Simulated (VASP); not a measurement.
# Bands of Zn along high-symmetry lines

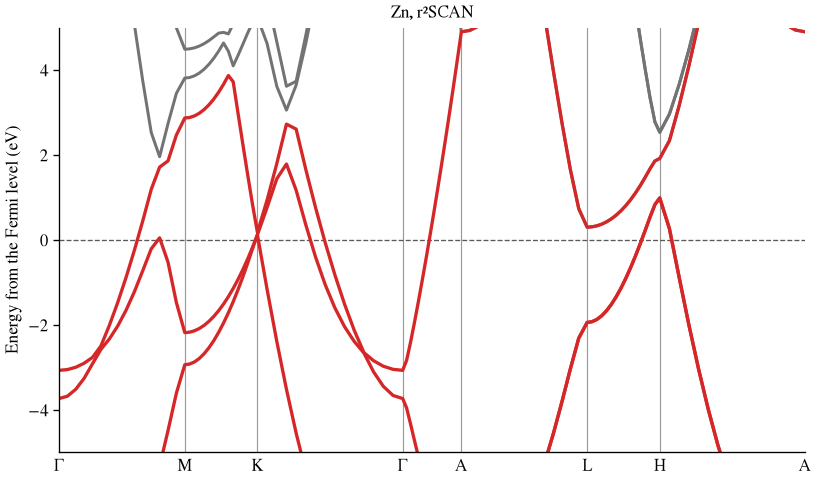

Zinc (Zn) in the hexagonal space group P6₃/mmc, a = 2.665 Å and c = 4.947 Å. These bands were taken from an r²SCAN calculation by VASP (17 × 17 × 8 k-points). Zero is the Fermi level.

Three bands cross the Fermi level on these lines, so there is no gap. The lowest of them runs from −7.42 eV at A to 0.99 eV at H. Another, higher up, runs from −7.42 eV at A to 1.79 eV between K and Γ (about 20 % of the way from K).

Run time: 1.7 min on 2 MPI ranks of Intel Xeon 6975P-C (Granite Rapids), shared host (VASP, SCF and bands, r2SCAN, Zn, 2 atoms, k-mesh 17×17×8, cutoff 400 eV).
